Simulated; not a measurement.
# C₂₁H₁₈N₂S₃: a spread of methods and bases

How do the results and run time of C₂₁H₁₈N₂S₃ respond when the settings are drawn wide?

Method: the settings change from run to run; program: unnamed code, Gaussian basis.

## 1. The molecule

The geometry comes from an earlier relaxation with PBE-D4/def2-SVP; it is a stationary point, not always the lowest conformer.

44 atoms, charge 0, spin multiplicity 1.

Atoms are counted from 1 here; the program's logs count them from 0.

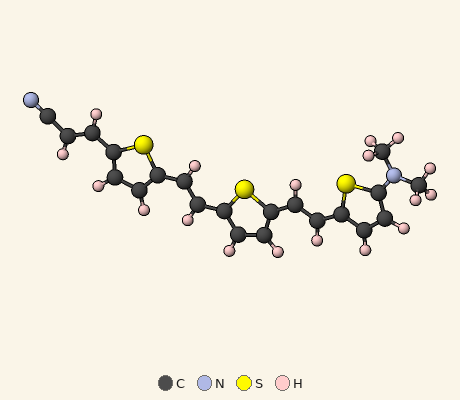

The geometry (carbon dark grey, nitrogen light blue, sulfur yellow, hydrogen pink).

## 2. revPBE0/def2-TZVP

This run has density fitting with def2-universal-jkfit, D3(BJ) dispersion, relativity set to scalar.

Input file in.yaml:

```yaml
crystal:
  periodic: [false, false, false]
  atoms:
    - {symbol: C, position_ang: [-8.865914, -1.554072, -0.454010]}
    - {symbol: N, position_ang: [-7.438328, -1.801202, -0.509079]}
    - {symbol: C, position_ang: [-6.925651, -3.087258, -0.078919]}
    - {symbol: C, position_ang: [-6.597672, -0.720496, -0.562452]}
    - {symbol: C, position_ang: [-6.922719, 0.630628, -0.752732]}
    - {symbol: C, position_ang: [-5.779640, 1.461748, -0.788927]}
    - {symbol: C, position_ang: [-4.564610, 0.794517, -0.609533]}
    - {symbol: C, position_ang: [-3.251388, 1.353676, -0.577094]}
    - {symbol: C, position_ang: [-2.069886, 0.674826, -0.385004]}
    - {symbol: C, position_ang: [-0.766152, 1.272800, -0.344414]}
    - {symbol: C, position_ang: [-0.367904, 2.612795, -0.494361]}
    - {symbol: C, position_ang: [1.021762, 2.801097, -0.381618]}
    - {symbol: C, position_ang: [1.743610, 1.619709, -0.140986]}
    - {symbol: C, position_ang: [3.157437, 1.487981, 0.023821]}
    - {symbol: C, position_ang: [3.844171, 0.321000, 0.267060]}
    - {symbol: C, position_ang: [5.265613, 0.208993, 0.430389]}
    - {symbol: C, position_ang: [6.272981, 1.192873, 0.384032]}
    - {symbol: C, position_ang: [7.566405, 0.686490, 0.594693]}
    - {symbol: C, position_ang: [7.603992, -0.701215, 0.810368]}
    - {symbol: C, position_ang: [8.714502, -1.576603, 1.058381]}
    - {symbol: C, position_ang: [10.032763, -1.202007, 1.136532]}
    - {symbol: C, position_ang: [11.078822, -2.127391, 1.385355]}
    - {symbol: N, position_ang: [11.959242, -2.882699, 1.590977]}
    - {symbol: S, position_ang: [5.980158, -1.354608, 0.742503]}
    - {symbol: S, position_ang: [0.637254, 0.258457, -0.061502]}
    - {symbol: S, position_ang: [-4.860147, -0.934462, -0.387594]}
    - {symbol: H, position_ang: [-9.407881, -2.511779, -0.564841]}
    - {symbol: H, position_ang: [-9.183346, -1.076357, 0.503451]}
    - {symbol: H, position_ang: [-9.178141, -0.889357, -1.285680]}
    - {symbol: H, position_ang: [-7.664811, -3.877455, -0.310656]}
    - {symbol: H, position_ang: [-5.990736, -3.328780, -0.627765]}
    - {symbol: H, position_ang: [-6.698577, -3.123383, 1.013832]}
    - {symbol: H, position_ang: [-7.949780, 0.998748, -0.860461]}
    - {symbol: H, position_ang: [-5.823763, 2.550575, -0.935278]}
    - {symbol: H, position_ang: [-3.223232, 2.447640, -0.719259]}
    - {symbol: H, position_ang: [-2.111596, -0.419235, -0.243535]}
    - {symbol: H, position_ang: [-1.080873, 3.426994, -0.681716]}
    - {symbol: H, position_ang: [1.520216, 3.777233, -0.469448]}
    - {symbol: H, position_ang: [3.717865, 2.435030, -0.056398]}
    - {symbol: H, position_ang: [3.266534, -0.616205, 0.346928]}
    - {symbol: H, position_ang: [6.057334, 2.253952, 0.199370]}
    - {symbol: H, position_ang: [8.470891, 1.310599, 0.592441]}
    - {symbol: H, position_ang: [8.479191, -2.645082, 1.197286]}
    - {symbol: H, position_ang: [10.331995, -0.148709, 1.005826]}
basis:
  gaussian: {orbitals: def2-TZVP, fitting: {mean_field: def2-universal-jkfit}}
hamiltonian: {xc: {name: revPBE0}, dispersion: d3bj, pseudopotentials: {relativity: scalar}}
scf: {omitted_lower_state_checks: [starts]}
output: {forces: true}
```

On the command line:

```console
$ dft run in.yaml --threads 2 --pin off --events-out ev --progress --plain --max-ram 32768MiB --backend cuda --devices 0, --max-vram 18GiB
```

Output:

```text
Functional definition: revPBE0
  name "revPBE0"
  cite "Zhang & Yang, Phys. Rev. Lett. 80, 890 (1998) doi:10.1103/PhysRevLett.80.890"
  cite "Adamo & Barone, J. Chem. Phys. 110, 6158 (1999) doi:10.1063/1.478522"
  cite "Perdew, Burke & Ernzerhof, Phys. Rev. Lett. 77, 3865 (1996) doi:10.1103/PhysRevLett.77.3865"
  parameter a = 0.25
  parameter kappa = 1.245
  parameter beta = 0.06672455060314922
  exchange = (1 - a)*pbe_x(kappa = kappa, mu = beta*pi^2/3) + a*exact_x
  correlation = pbe_c(beta = beta)
these checks for a lower state are left out or cut short: starts
2437 factors; integrals over basis functions are off by at most 4.1e-1 eV
mean field evaluation 1: about -57594.3227 eV, gradient 1.3e2 eV
mean field evaluation 2: about -57494.8137 eV, gradient 2.2e2 eV
mean field evaluation 4: about -57625.4736 eV, gradient 5.0e1 eV
mean field evaluation 8: about -57636.1710 eV, gradient 1.3e0 eV
mean field evaluation 16: about -57636.1696 eV, gradient 4.1e-3 eV
mean field -57636.16960807 eV, -2118.0901658976 hartree, gradient 2.1e-5 eV, S^2 0.000000; 0 other end points of the search recorded, 0 dependent functions left out
the calculation of the forces begins
reference -57636.16970218 eV, -2118.0901693561 hartree; 103, 103 occupied and 829, 829 virtual orbitals, 2437 factors
Total energy: -57639.58244125 eV, -2118.2155852037 hartree
Relativity: scalar
Atom 0 at    -8.865914    -1.554072    -0.454010 Å, force    -0.380865     0.080812     0.029300 eV/Å
Atom 1 at    -7.438328    -1.801202    -0.509079 Å, force     0.150962     0.187610    -0.049546 eV/Å
Atom 2 at    -6.925651    -3.087258    -0.078919 Å, force     0.155684    -0.324516     0.123547 eV/Å
Atom 3 at    -6.597672    -0.720496    -0.562452 Å, force     0.072579     0.326430     0.043666 eV/Å
Atom 4 at    -6.922719     0.630628    -0.752732 Å, force    -0.019705    -0.404878     0.032133 eV/Å
Atom 5 at    -5.779640     1.461748    -0.788927 Å, force     0.509828    -0.167040     0.077680 eV/Å
Atom 6 at    -4.564610     0.794517    -0.609533 Å, force    -0.584191    -0.081038    -0.023812 eV/Å
Atom 7 at    -3.251388     1.353676    -0.577094 Å, force     0.646463    -0.000689     0.054647 eV/Å
Atom 8 at    -2.069886     0.674826    -0.385004 Å, force    -0.727338    -0.005377    -0.059052 eV/Å
Atom 9 at    -0.766152     1.272800    -0.344414 Å, force     0.488769     0.423490    -0.010243 eV/Å
Atom 10 at    -0.367904     2.612795    -0.494361 Å, force    -0.197384    -0.379880     0.032462 eV/Å
Atom 11 at     1.021762     2.801097    -0.381618 Å, force     0.322809    -0.352271     0.084821 eV/Å
Atom 12 at     1.743610     1.619709    -0.140986 Å, force    -0.586167     0.139617    -0.081946 eV/Å
Atom 13 at     3.157437     1.487981     0.023821 Å, force     0.582286    -0.325730     0.110846 eV/Å
Atom 14 at     3.844171     0.321000     0.267060 Å, force    -0.650651     0.353391    -0.119364 eV/Å
Atom 15 at     5.265613     0.208993     0.430389 Å, force     0.639367     0.051660     0.057366 eV/Å
Atom 16 at     6.272981     1.192873     0.384032 Å, force    -0.285166    -0.215921     0.003618 eV/Å
Atom 17 at     7.566405     0.686490     0.594693 Å, force     0.046717    -0.389943     0.064395 eV/Å
Atom 18 at     7.603992    -0.701215     0.810368 Å, force    -0.373398     0.451124    -0.107806 eV/Å
Atom 19 at     8.714502    -1.576603     1.058381 Å, force     0.718378    -0.146242     0.094580 eV/Å
Atom 20 at    10.032763    -1.202007     1.136532 Å, force    -0.735080     0.260222    -0.116227 eV/Å
Atom 21 at    11.078822    -2.127391     1.385355 Å, force     1.491073    -1.385993     0.363965 eV/Å
Atom 22 at    11.959242    -2.882699     1.590977 Å, force    -1.765277     1.529493    -0.414170 eV/Å
Atom 23 at     5.980158    -1.354608     0.742503 Å, force     0.342810     0.896404    -0.100990 eV/Å
Atom 24 at     0.637254     0.258457    -0.061502 Å, force    -0.141524     0.929552    -0.142124 eV/Å
Atom 25 at    -4.860147    -0.934462    -0.387594 Å, force    -0.562739     0.697582    -0.156954 eV/Å
Atom 26 at    -9.407881    -2.511779    -0.564841 Å, force     0.314473     0.456253     0.058482 eV/Å
Atom 27 at    -9.183346    -1.076357     0.503451 Å, force     0.198340    -0.245376    -0.453467 eV/Å
Atom 28 at    -9.178141    -0.889357    -1.285680 Å, force     0.209911    -0.337794     0.392533 eV/Å
Atom 29 at    -7.664811    -3.877455    -0.310656 Å, force     0.342478     0.440118     0.101366 eV/Å
Atom 30 at    -5.990736    -3.328780    -0.627765 Å, force    -0.487814     0.149854     0.255229 eV/Å
Atom 31 at    -6.698577    -3.123383     1.013832 Å, force    -0.142341     0.063447    -0.543381 eV/Å
Atom 32 at    -7.949780     0.998748    -0.860461 Å, force     0.545662    -0.216623     0.062782 eV/Å
Atom 33 at    -5.823763     2.550575    -0.935278 Å, force     0.024165    -0.566708     0.073468 eV/Å
Atom 34 at    -3.223232     2.447640    -0.719259 Å, force     0.005124    -0.559814     0.076403 eV/Å
Atom 35 at    -2.111596    -0.419235    -0.243535 Å, force     0.031828     0.585001    -0.074510 eV/Å
Atom 36 at    -1.080873     3.426994    -0.681716 Å, force     0.388410    -0.438227     0.101224 eV/Å
Atom 37 at     1.520216     3.777233    -0.469448 Å, force    -0.257411    -0.510917     0.046316 eV/Å
Atom 38 at     3.717865     2.435030    -0.056398 Å, force    -0.273624    -0.497418     0.043237 eV/Å
Atom 39 at     3.266534    -0.616205     0.346928 Å, force     0.320314     0.494539    -0.041360 eV/Å
Atom 40 at     6.057334     2.253952     0.199370 Å, force     0.120169    -0.574244     0.100100 eV/Å
Atom 41 at     8.470891     1.310599     0.592441 Å, force    -0.485448    -0.330557     0.000877 eV/Å
Atom 42 at     8.479191    -2.645082     1.197286 Å, force     0.133728     0.555880    -0.070313 eV/Å
Atom 43 at    10.331995    -0.148709     1.005826 Å, force    -0.146200    -0.615285     0.080220 eV/Å
Dipole moment:    -2.757769     0.590929    -0.300541 e Å
Checks for a lower state left out: starts
```

It took 25 s on 1 × H100 (card shared with other runs) with 2 threads of AMD EPYC 7R13, shared host; peak host memory 1.6 GiB.

Largest force 2.372 eV/Å, dipole 13.62 D.

## 3. BLYP/def2-mTZVPP

Options: density fitting with def2-universal-jkfit, D3(BJ) with three-body dispersion.

Edit in.yaml of step 2 so:

```diff
@@ -48,4 +48,4 @@
 basis:
-  gaussian: {orbitals: def2-TZVP, fitting: {mean_field: def2-universal-jkfit}}
-hamiltonian: {xc: {name: revPBE0}, dispersion: d3bj, pseudopotentials: {relativity: scalar}}
+  gaussian: {orbitals: def2-mTZVPP, fitting: {mean_field: def2-universal-jkfit}}
+hamiltonian: {xc: {name: BLYP}, dispersion: d3bjatm}
 scf: {omitted_lower_state_checks: [starts]}
```

Launched as before.

Output:

```text
Functional definition: BLYP
  name "BLYP"
  cite "Becke, Phys. Rev. A 38, 3098 (1988) doi:10.1103/PhysRevA.38.3098"
  cite "Lee, Yang & Parr, Phys. Rev. B 37, 785 (1988) doi:10.1103/PhysRevB.37.785"
  parameter beta = 0.0042
  parameter a = 0.04918
  parameter b = 0.132
  parameter c = 0.2533
  parameter d = 0.349
  exchange = b88_x(beta = beta)
  correlation = lyp_c(a = a, b = b, c = c, d = d)
these checks for a lower state are left out or cut short: starts
2437 factors; integrals over basis functions are off by at most 4.0e-1 eV
mean field evaluation 1: about -57467.2120 eV, gradient 1.8e2 eV
mean field evaluation 2: about -56813.6679 eV, gradient 4.8e2 eV
mean field evaluation 4: about -56150.4394 eV, gradient 4.1e2 eV
mean field evaluation 8: about -57552.1649 eV, gradient 1.0e-1 eV
mean field -57552.16156514 eV, -2115.0029272626 hartree, gradient 1.2e-5 eV, S^2 0.000000; 0 other end points of the search recorded, 0 dependent functions left out
the calculation of the forces begins
reference -57552.16243635 eV, -2115.0029592791 hartree; 103, 103 occupied and 515, 515 virtual orbitals, 2437 factors
Total energy: -57555.58198399 eV, -2115.1286253370 hartree
Atom 0 at    -8.865914    -1.554072    -0.454010 Å, force    -0.785151     0.091004     0.022811 eV/Å
Atom 1 at    -7.438328    -1.801202    -0.509079 Å, force     0.144070     0.143429    -0.179742 eV/Å
Atom 2 at    -6.925651    -3.087258    -0.078919 Å, force     0.242326    -0.718948     0.202790 eV/Å
Atom 3 at    -6.597672    -0.720496    -0.562452 Å, force    -0.339235     0.345985    -0.011602 eV/Å
Atom 4 at    -6.922719     0.630628    -0.752732 Å, force    -0.261229    -0.024609    -0.032216 eV/Å
Atom 5 at    -5.779640     1.461748    -0.788927 Å, force     0.126482     0.257613    -0.012815 eV/Å
Atom 6 at    -4.564610     0.794517    -0.609533 Å, force     0.036942     0.522457    -0.069392 eV/Å
Atom 7 at    -3.251388     1.353676    -0.577094 Å, force     0.103380     0.184560    -0.015333 eV/Å
Atom 8 at    -2.069886     0.674826    -0.385004 Å, force    -0.149017    -0.152252     0.008525 eV/Å
Atom 9 at    -0.766152     1.272800    -0.344414 Å, force    -0.418907     0.366191    -0.093781 eV/Å
Atom 10 at    -0.367904     2.612795    -0.494361 Å, force    -0.198588     0.123603    -0.038525 eV/Å
Atom 11 at     1.021762     2.801097    -0.381618 Å, force     0.172268     0.174388    -0.005394 eV/Å
Atom 12 at     1.743610     1.619709    -0.140986 Å, force     0.311046     0.408215    -0.029048 eV/Å
Atom 13 at     3.157437     1.487981     0.023821 Å, force     0.180518     0.104922     0.005189 eV/Å
Atom 14 at     3.844171     0.321000     0.267060 Å, force    -0.214746    -0.059424    -0.013554 eV/Å
Atom 15 at     5.265613     0.208993     0.430389 Å, force    -0.192304     0.478783    -0.094022 eV/Å
Atom 16 at     6.272981     1.192873     0.384032 Å, force    -0.069285     0.223344    -0.041303 eV/Å
Atom 17 at     7.566405     0.686490     0.594693 Å, force     0.203498     0.086855     0.008123 eV/Å
Atom 18 at     7.603992    -0.701215     0.810368 Å, force     0.504053     0.233488     0.015935 eV/Å
Atom 19 at     8.714502    -1.576603     1.058381 Å, force     0.109128    -0.191896     0.039182 eV/Å
Atom 20 at    10.032763    -1.202007     1.136532 Å, force    -0.059930     0.211388    -0.039337 eV/Å
Atom 21 at    11.078822    -2.127391     1.385355 Å, force     0.490667    -0.438634     0.116829 eV/Å
Atom 22 at    11.959242    -2.882699     1.590977 Å, force    -0.621386     0.544081    -0.146440 eV/Å
Atom 23 at     5.980158    -1.354608     0.742503 Å, force    -0.227768    -0.545570     0.060004 eV/Å
Atom 24 at     0.637254     0.258457    -0.061502 Å, force     0.063338    -0.575261     0.088466 eV/Å
Atom 25 at    -4.860147    -0.934462    -0.387594 Å, force     0.332937    -0.439338     0.077716 eV/Å
Atom 26 at    -9.407881    -2.511779    -0.564841 Å, force     0.184693     0.276096     0.036970 eV/Å
Atom 27 at    -9.183346    -1.076357     0.503451 Å, force     0.121456    -0.144418    -0.257491 eV/Å
Atom 28 at    -9.178141    -0.889357    -1.285680 Å, force     0.120546    -0.198990     0.232791 eV/Å
Atom 29 at    -7.664811    -3.877455    -0.310656 Å, force     0.206628     0.263806     0.066358 eV/Å
Atom 30 at    -5.990736    -3.328780    -0.627765 Å, force    -0.301543     0.077558     0.161677 eV/Å
Atom 31 at    -6.698577    -3.123383     1.013832 Å, force    -0.090836     0.045522    -0.314002 eV/Å
Atom 32 at    -7.949780     0.998748    -0.860461 Å, force     0.357495    -0.131459     0.038128 eV/Å
Atom 33 at    -5.823763     2.550575    -0.935278 Å, force     0.006286    -0.362103     0.046451 eV/Å
Atom 34 at    -3.223232     2.447640    -0.719259 Å, force     0.002298    -0.336969     0.046609 eV/Å
Atom 35 at    -2.111596    -0.419235    -0.243535 Å, force     0.025171     0.357615    -0.045182 eV/Å
Atom 36 at    -1.080873     3.426994    -0.681716 Å, force     0.251175    -0.273729     0.064076 eV/Å
Atom 37 at     1.520216     3.777233    -0.469448 Å, force    -0.169632    -0.321473     0.028167 eV/Å
Atom 38 at     3.717865     2.435030    -0.056398 Å, force    -0.165034    -0.299384     0.026046 eV/Å
Atom 39 at     3.266534    -0.616205     0.346928 Å, force     0.202513     0.299352    -0.024165 eV/Å
Atom 40 at     6.057334     2.253952     0.199370 Å, force     0.080578    -0.362578     0.063737 eV/Å
Atom 41 at     8.470891     1.310599     0.592441 Å, force    -0.311062    -0.205379    -0.000435 eV/Å
Atom 42 at     8.479191    -2.645082     1.197286 Å, force     0.081732     0.340187    -0.042854 eV/Å
Atom 43 at    10.331995    -0.148709     1.005826 Å, force    -0.085572    -0.378029     0.050052 eV/Å
Dipole moment:    -3.062434     0.535010    -0.315112 e Å
Checks for a lower state left out: starts
```

Wall time 9.5 s (1 × H100 (card shared with other runs) with 2 threads of AMD EPYC 7R13, shared host); peak host memory 1 GiB.

Largest force 0.839 eV/Å, dipole 15.01 D.

## 4. BLYP/6-31++G**

This run has charge +1, multiplicity 2, density fitting with def2-universal-jkfit, a point charge of 0.50 e beside it.

Edit in.yaml of step 3 so:

```diff
@@ -48,5 +48,5 @@
 basis:
-  gaussian: {orbitals: def2-mTZVPP, fitting: {mean_field: def2-universal-jkfit}}
-hamiltonian: {xc: {name: BLYP}, dispersion: d3bjatm}
-scf: {omitted_lower_state_checks: [starts]}
-output: {forces: true}
+  gaussian: {orbitals: "6-31++G**", fitting: {mean_field: def2-universal-jkfit}, point_charges: [{charge: 0.50, position_ang: [14.663, 0.583, -0.999]}]}
+total_charge: 1
+magnetization: {spin_polarized: true, initial_magnetization: 1}
+hamiltonian: {xc: {name: BLYP}}
```

Launched as before.

Output:

```text
Functional definition: BLYP
  name "BLYP"
  cite "Becke, Phys. Rev. A 38, 3098 (1988) doi:10.1103/PhysRevA.38.3098"
  cite "Lee, Yang & Parr, Phys. Rev. B 37, 785 (1988) doi:10.1103/PhysRevB.37.785"
  parameter beta = 0.0042
  parameter a = 0.04918
  parameter b = 0.132
  parameter c = 0.2533
  parameter d = 0.349
  exchange = b88_x(beta = beta)
  correlation = lyp_c(a = a, b = b, c = c, d = d)
2437 factors; integrals over basis functions are off by at most 2.2e-1 eV
mean field evaluation 1: about -57422.7823 eV, gradient 1.4e2 eV
mean field evaluation 2: about -56314.6558 eV, gradient 4.0e2 eV
mean field evaluation 4: about -55926.8032 eV, gradient 3.3e2 eV
mean field evaluation 8: about -57537.4156 eV, gradient 2.7e0 eV
mean field evaluation 16: about -57536.5740 eV, gradient 4.8e0 eV
mean field evaluation 32: about -57536.7534 eV, gradient 8.2e-1 eV
mean field -57537.52216861 eV, -2114.4649393633 hartree, gradient 3.2e-5 eV, S^2 0.755040; 3 other end points of the search recorded, 2 dependent functions left out
reference -57537.52318424 eV, -2114.4649766868 hartree; 103, 102 occupied and 509, 510 virtual orbitals, 2437 factors
Total energy: -57537.52318424 eV, -2114.4649766868 hartree
```

Wall time 13 s (1 × H100 (card shared with other runs) with 2 threads of AMD EPYC 7R13, shared host); peak host memory 1.2 GiB.

⟨S²⟩ 0.755.

[end of part 1 of 2]
